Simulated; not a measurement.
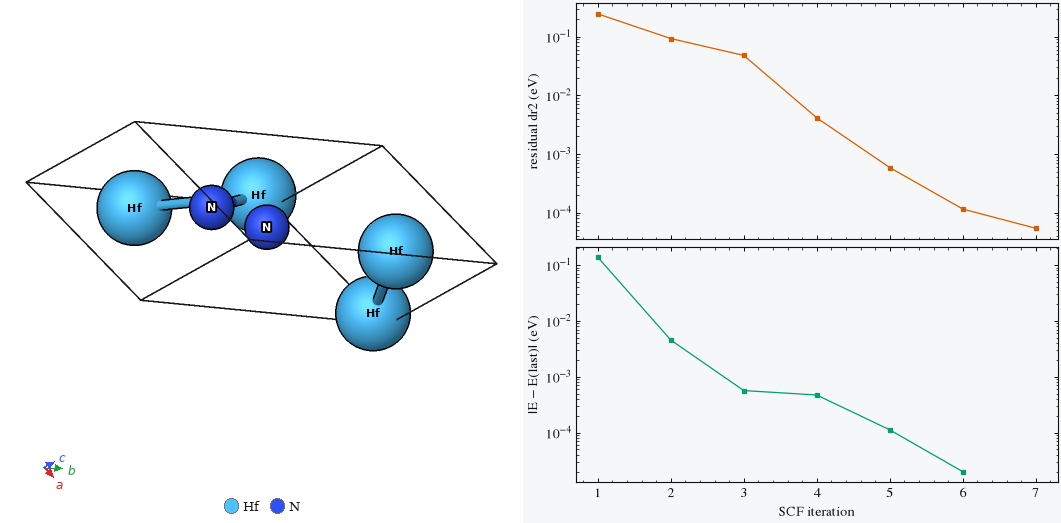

Beside the plot: the structure.

The plot shows the SCF iterations of a calculation: density residual dr2, distance of the Harris–Foulkes energy from its last value. The starting density is a sum of atomic densities corrected by a trained network.

Program: an electronic-structure code.

```
crystal:
  lattice:
    - [1.3722112043, 0.7693440901, 8.1225059717]
    - [-1.5783478708, 0.6964259672, 8.172449327]
    - [-0.1662172801, -2.0332010938, 8.2133897984]
  atoms:
    - { symbol: Hf, position: [0.9918149858, 0.8890871006, 1.1227779455] }
    - { symbol: Hf, position: [0.8005640236, 0.7997846883, 0.7358944001] }
    - { symbol: Hf, position: [0.24743302, 0.2536255847, 0.1572553914] }
    - { symbol: "N", position: [0.3420887031, 0.4099838225, 0.4132283308] }
    - { symbol: "N", position: [0.5069992674, 0.5364188038, 0.4597439323] }
basis:
  ecutwfc: 500
kpoints:
  mp_grid: { grid: [12, 12, 12] }
hamiltonian:
  xc: r2scan
scf:
  occupations: { method: gaussian, width: 0.15 }
output:
  forces: true
  stress: true
  eigenvalues: true
```

Launched with:
```bash
dft run input.yaml --threads 2 --pin off --max-ram 5120MiB --backend cpu --events-out ev --progress --plain --runs-dir out
```

> How did this run end?

It did not finish: the time limit cut it off after 7 iterations. The residual is still falling at the last step (down to 5 × 10⁻⁵). From the first spectrum the program read the system as a metal and chose the Kerker preconditioner.

Timing: the r2SCAN single point behind this (5 atoms in its input) was stopped at its time limit after 1.9 min of wall time on 2 threads of Intel Xeon Platinum 8488C (Sapphire Rapids), with a peak memory of 2.6 GiB. The host was shared, and the program was a development build.
